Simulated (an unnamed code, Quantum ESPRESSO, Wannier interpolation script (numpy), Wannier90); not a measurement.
# Fe3Ge: anomalous Hall and Nernst conductivities from Wannier functions, part 3 of 3

How large a transverse current does the Berry curvature of Fe3Ge drive, and how does it follow the filling?

Quantum ESPRESSO and Wannier90; PBE, plane waves, spinors with spin–orbit coupling; Wannier interpolation.

So far. Step 2 (Self-consistent run): The run ends ferromagnetic, in the typed pattern. Step 6 (A variant): Wannier90 stops at any keyword that it doesn't know. The line has to be spelt as in its list of keywords or removed.

## 10. Berry-phase sums

Level of this step: Wannier interpolation of PBE plane-wave DFT on spinors with spin-orbit coupling, PseudoDojo norm-conserving fully relativistic potentials; rigid bands, intrinsic parts; majority spin along the axis (Wannier interpolation script (numpy)).

The Berry curvature peaks sharply where spin–orbit coupling splits states near the Fermi energy, so the sum is repeated on finer meshes, and a temperature smooths the occupation step.

A script takes Wannier90's subspace and gauge as they are, with no iterations of its own, and reads the exact spin matrices. Pairs of states closer than 0.02 eV are damped in the spin and orbital sums (the key broadening serves the optics alone). Meshes are rounded to multiples of the Wannier mesh, and the results are averaged over the point group, which imposes its zeros and equalities. Vectors are given as (σ_yz, σ_zx, σ_xy). The axis is that of the majority spin, which the programs print as a positive magnetization (up less down electrons); the magnetic moment of electrons points against their spin, so papers that count along it give the other sign.

File berry.in:

```
seed = w
model = wannier90
reduce_mesh = true
fermi_energy = 18.37488
temperature = 100
threads = 4
electrons = 28
moments = -0.000 0.000 2.365  0.000 -0.000 2.365  -0.000 0.000 2.365  -0.000 -0.000 -0.130
meshes = 15 15 15  33 33 33  48 48 48
outer_window = 5.94 63.15
frozen_window = 5.94 20.37
broadening = 0.1
plane = -0.5 -0.5 -0.0  1 0 0  0 1 0
plane_points = 61
node_window = 0.2
node_mesh = 10
```

Command:

```bash
python berry.py berry.in
```

The log of the run:

```text
Wannier interpolation of Berry-phase quantities

 bands 126, functions 62, k-points 27 (3 3 3), neighbours 6
 states in the outer window: 118 to 125; frozen: 36 to 39
 subspace: Omega_I = 36.3984 A^2 [...]; least singular value of the projections 2.79e-01; [...]; share on the trial orbitals 0.9829
 total spread 64.4684 A^2
   n      centre (A)                     spread (A^2)
   1    0.0000    1.8303    1.8303     1.5742
   2    0.0000    1.8303    1.8303     1.6031
   3    0.0000    1.8303    1.8303     1.5384
   4    0.0000    1.8303    1.8303     1.5758
   5    0.0000    1.8303    1.8303     1.6144
   6    0.0000    1.8303    1.8303     1.6178
[...]
sums are averaged over 16 operations of the point group (8 with time reversal)
 Fermi level of the model for 28 electrons at 100 K: 18.3725 eV (-2 meV from the typed one)
 model ready after 8 s

 anomalous Hall conductivity at the Fermi level (S/cm)
   mesh            T = 0: yz          zx          xy    |  T: yz          zx          xy       seconds   points summed
   15   15   15          0.0         0.0       -16.8  |         0.0         0.0        -1.3      10.1      3375
   33   33   33          0.0         0.0     -1666.0  |         0.0         0.0      -185.5      10.1      3402
   48   48   48          0.0         0.0      -547.6  |         0.0         0.0      -285.6      31.8     10935
 mesh 15 15 15: spin Hall z:xy x:yz y:zx     -69.8      44.8      -9.9; orbital    1915.9    1929.5    1896.8; Nernst   0.000   0.000   0.872
 mesh 33 33 33: spin Hall z:xy x:yz y:zx     -72.3      -5.1     -44.2; orbital    1935.7    1931.7    1876.9; Nernst   0.000   0.000   1.604
 mesh 48 48 48: spin Hall z:xy x:yz y:zx     -17.1       6.3     -47.2; orbital    1972.4    1963.5    1907.1; Nernst   0.000   0.000   2.786
 largest part removed by the averaging on the shifted mesh 15 15 15 (noise of model and mesh): ahc 17, shc 101, ohc 71

 at the Fermi level, T = 100 K: states below 28.002, density of states 3.366 /eV a cell
 anomalous Nernst conductivity yz zx xy (A/(m K)):     0.000     0.000     2.786
 plasma energies xx yy zz (eV):    4.217    4.217    4.213
 spin moment of the model (muB):    0.000    0.000    6.864
 orbital moment about the atoms (muB):   0.0000   0.0000   0.2115
 spin Hall conductivity ((hbar/e) S/cm); rows current, columns field
   x         0.0        0.0        0.0
             0.0        0.0        6.3
             0.0       47.2        0.0
   y         0.0        0.0       -6.3
             0.0        0.0        0.0
           -47.2        0.0        0.0
   z         0.0      -17.1        0.0
            17.1        0.0        0.0
             0.0        0.0        0.0
 orbital (atom-centred) Hall conductivity ((hbar/e) S/cm); rows current, columns field
   x         0.0        0.0        0.0
             0.0        0.0     1963.5
             0.0    -1907.1        0.0
   y         0.0        0.0    -1963.5
             0.0        0.0        0.0
          1907.1        0.0        0.0
   z         0.0     1972.4        0.0
         -1972.4        0.0        0.0
             0.0        0.0        0.0
[...]
curvature map on 61 x 61 points: largest |Omega| x y z (A^2)        0.0        0.0      197.7

 touching points of neighbouring bands within 0.2 eV: 35 found (22 s; the search isn't exhaustive)
    k (fractional)              lower band  E-EF (eV)  Chern number
  -0.5000  -0.4646  -0.0882       28      -0.125 line or unresolved
  -0.4703  -0.0832  -0.5000       29      -0.112 line or unresolved
  -0.0832  -0.4703   0.5000       29      -0.112 line or unresolved
  -0.5000   0.5000  -0.0875       29      -0.134 line or unresolved
  -0.4998  -0.0628  -0.5000       28      -0.117 line or unresolved
  -0.0627  -0.4998   0.5000       28      -0.117 line or unresolved
  -0.4999   0.1230  -0.5000       29      -0.185 line or unresolved
   0.1230  -0.4999   0.5000       29      -0.185 line or unresolved
   0.5000   0.5000   0.0875       29      -0.134 line or unresolved
   0.3099   0.4057   0.0000       29       0.151 line or unresolved
   0.4057   0.3099   0.0000       29       0.151 line or unresolved
   0.0000  -0.4246  -0.4243       29       0.061 line or unresolved
  -0.4246   0.0000  -0.4243       29       0.061 line or unresolved
   0.0600   0.5000   0.3949       28      -0.020 line or unresolved
   0.5000   0.0600   0.3949       28      -0.020 line or unresolved
   0.4364   0.4364   0.1330       28      -0.170 line or unresolved
   0.4929   0.4040   0.0000       30       0.169 line or unresolved
   0.4040   0.4929   0.0000       30       0.169 line or unresolved
  -0.1490   0.3808  -0.2700       28       0.192 line or unresolved
   0.3808  -0.1490  -0.2700       28       0.192 line or unresolved
   0.0000   0.0000   0.1805       28       0.191 line or unresolved
  -0.4364   0.4364  -0.1330       28      -0.170 line or unresolved
   0.2069  -0.5000   0.2083       28       0.159 line or unresolved
  -0.5000   0.2069   0.2083       28       0.159 line or unresolved
   0.4367  -0.4367  -0.1326       28      -0.170 line or unresolved
  -0.3808   0.1490  -0.2700       28       0.192 line or unresolved
   0.1490  -0.3808  -0.2700       28       0.192 line or unresolved
   0.0000  -0.4246   0.4243       29       0.061 line or unresolved
  -0.4246   0.0000   0.4243       29       0.061 line or unresolved
   0.0000   0.4246  -0.4243       29       0.061 line or unresolved
   0.4246   0.0000  -0.4243       29       0.061 line or unresolved
  -0.4410   0.0000   0.4410       30       0.124 line or unresolved
   0.0000  -0.4410   0.4410       30       0.124 line or unresolved
   0.0000   0.4410  -0.4410       30       0.124 line or unresolved
   0.4410   0.0000  -0.4410       30       0.124 line or unresolved

 done after 99 s
```

It took 99 s on 4 threads of Arm Neoverse V1, shared host; peak memory 0.67 GiB; 4.5 min of CPU time.

The model misses the run's bands near the Fermi energy by more than 50 meV r.m.s. or 400 meV, so its sums are not taken as properties.

This step gave:

* least singular value of the projections: 0.2789
* miss along the path near the Fermi energy, r.m.s.: 0.0368 eV
* miss along the path near the Fermi energy, largest: 0.4156 eV

## 11. Spin Hall conductivity by postw90

postw90 gives one component by its own formula, as a check of size and sign.

File w.win:

```
(the same file with)
berry = true
berry_task = shc
shc_method = qiao
berry_kmesh = 12 12 12
shc_alpha = 1
shc_beta = 2
shc_gamma = 3
kubo_adpt_smr = false
kubo_smr_fixed_en_width = 0.1
fermi_energy_min = 17.3749
fermi_energy_max = 19.3749
fermi_energy_step = 0.1
```

Command:

```bash
OMP_NUM_THREADS=1 mpirun -n 4 postw90.x w > shc.out
```

The log of the run:

```text
[excerpt: banners, tables of k-points and intermediate centres left out]
                                    SYSTEM
                                    ------
                              Lattice Vectors (Ang)
                    a_1     3.660501   0.000000   0.000000
                    a_2     0.000000   3.660501   0.000000
                    a_3     0.000000   0.000000   3.660501
                   Unit Cell Volume:      49.04801  (Ang^3)
                        Reciprocal-Space Vectors (Ang^-1)
                    b_1     1.716483   0.000000   0.000000
                    b_2     0.000000   1.716483   0.000000
                    b_3     0.000000   0.000000   1.716483
 *----------------------------------------------------------------------------*
 |   Site       Fractional Coordinate          Cartesian Coordinate (Ang)     |
 +----------------------------------------------------------------------------+
 | fe   1   0.00000   0.50000   0.50000   |    0.00000   1.83025   1.83025    |
 | fe   2   0.50000   0.50000   0.00000   |    1.83025   1.83025   0.00000    |
 | fe   3   0.50000   0.00000   0.50000   |    1.83025   0.00000   1.83025    |
 | ge   1   0.00000   0.00000   0.00000   |    0.00000   0.00000   0.00000    |
 *----------------------------------------------------------------------------*
 *-------------------------------- POSTW90 -----------------------------------*
 |  Number of Wannier Functions               :                62             |
 |  Number of electrons per state             :                 1             |
 |  Scissor shift applied to conduction bands :             0.000             |
 |  Number of valence bands                   :       not defined             |
 |  Fermi energy     :      21 steps from   17.375 to   19.375 eV             |
[... cut ...]
 +----------------------------------------------------------------------------+
 | Completeness relation is fully satisfied [Eq. (B1), PRB 56, 12847 (1997)]  |
 +----------------------------------------------------------------------------+
 |                  b_k Vectors (Ang^-1) and Weights (Ang^2)                  |
 |                  ----------------------------------------                  |
 |            No.         b_k(x)      b_k(y)      b_k(z)        w_b           |
 |            ---        --------------------------------     --------        |
 +----------------------------------------------------------------------------+
 |                           b_k Directions (Ang^-1)                          |
 |                           -----------------------                          |
 |            No.           x           y           z                         |
 |            ---        --------------------------------                     |
 +----------------------------------------------------------------------------+
 Reading restart information from file w.chk :
 written on   at 21:29:58 ... done
 Reading overlaps from w.mmn in get_AA_R
 Reading spin matrices from w.spn in get_SS_R : Created
 Reading spin matrices from w.spn in get_SHC_R : Created
 Reading overlaps from w.mmn in get_SHC_R
 Properties calculated in module  b e r r y
   * Spin Hall Conductivity
     Qiao's SHC (Phys.Rev.B 98.214402)
     Fermi energy scan
 Calculation started
   k-points       wall      diff
 Interpolation grid: 12 12 12
 Using fixed smearing
       fixed smearing width    0.100 eV
 Output data files related to Spin Hall conductivity:
   * w-shc-fermiscan.dat
 All done: postw90 exiting
```

T = 0 K, mesh [12, 12, 12]. Table of spin Hall conductivity, z:xy by shift of the Fermi energy, zero at the Fermi energy typed for the model:

```
shift of the Fermi energy (eV)  spin Hall conductivity, z:xy ((hbar/e) S/cm)
                        -1.000                                          -108
                        -0.900                                          -107
                        -0.800                                         -51.8
                        -0.700                                         -11.9
                        -0.600                                         -67.5
                        -0.500                                          -110
                        -0.400                                          -713
                        -0.300                                          -163
                        -0.200                                         -91.4
                        -0.100                                         -83.1
                         0.000                                         -76.1
                         0.100                                         -68.8
                         0.200                                         -34.3
                         0.300                                          59.3
                         0.400                                         -17.7
                         0.500                                           153
                         0.600                                          38.8
                         0.700                                           167
                         0.800                                          51.7
                         0.900                                           261
                         1.000                                           127
```

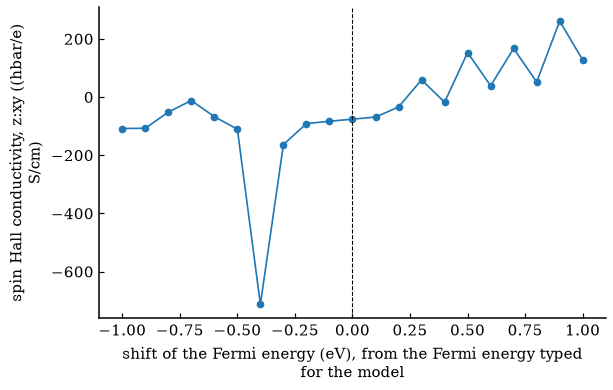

Spin Hall conductivity, z:xy against shift of the Fermi energy.

The scan is centred on the Fermi energy typed for the model. At zero temperature and on this coarse mesh it is a rough check.

## 12. What came out

```
Hall conductivities : none obtained
```

What this shows: No Hall value is taken from this chain: the model missed its limits, as told above.

[Logs and program files are shortened in this print: banners, set-up blocks, solver, clock and traceback lines can be left out without a mark of their own.]

[Logs are printed without paths, hosts, clocks, repeated set-up lines and the standing remarks that a program may print on its own settings, such as how far it seeks lower states.]

[Hosts, paths, dates, database ids (printed as entryN), source tags and the programs' standing remarks are cut or masked in the printed files.]

[Where a cell is said to come from a database of computed structures, the database is the Materials Project.]

[Lattice constants of own cells that a recipe calls measured were typed without a cited source.]

[This study's Quantum ESPRESSO runs used version 7.5.]
